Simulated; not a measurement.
# The crystal structure of ZnPt₃

ZnPt₃ in the cubic space group Pm3̄m; a = 3.896 Å. This is the relaxed structure, by r²SCAN.

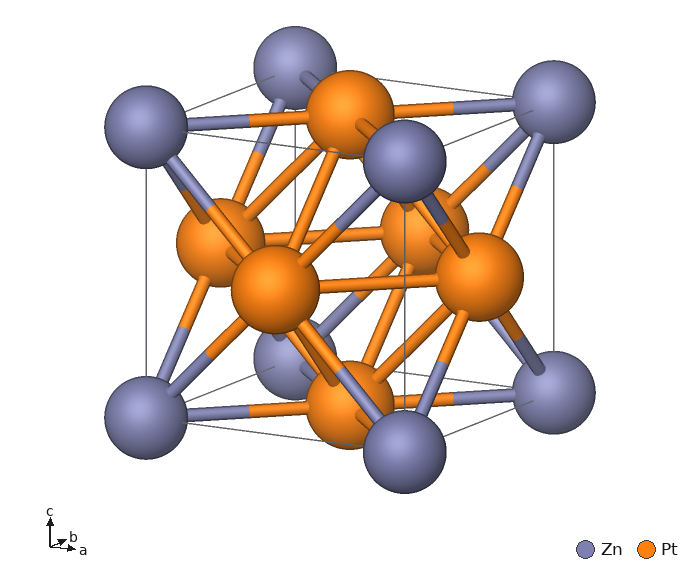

Thin lines mark the conventional cell.

Around each Zn lie twelve Pt, at the corners of a regular cuboctahedron, 2.75 Å away. Each Pt has eight Pt and four Zn neighbours, 2.75 Å away, at the corners of a regular cuboctahedron.

The conventional cell holds 1 formula unit in 59.1 Å³, which makes a density of 18.27 g/cm³. The structure is taken as given: this run doesn't tell whether it is the form that the compound takes at room conditions.

Measured cost: 46 s on 1 thread of Arm Neoverse V2, shared host (cell relaxation, r2SCAN, ZnPt3, 4 atoms, k-mesh 10×10×10, cutoff 500 eV).
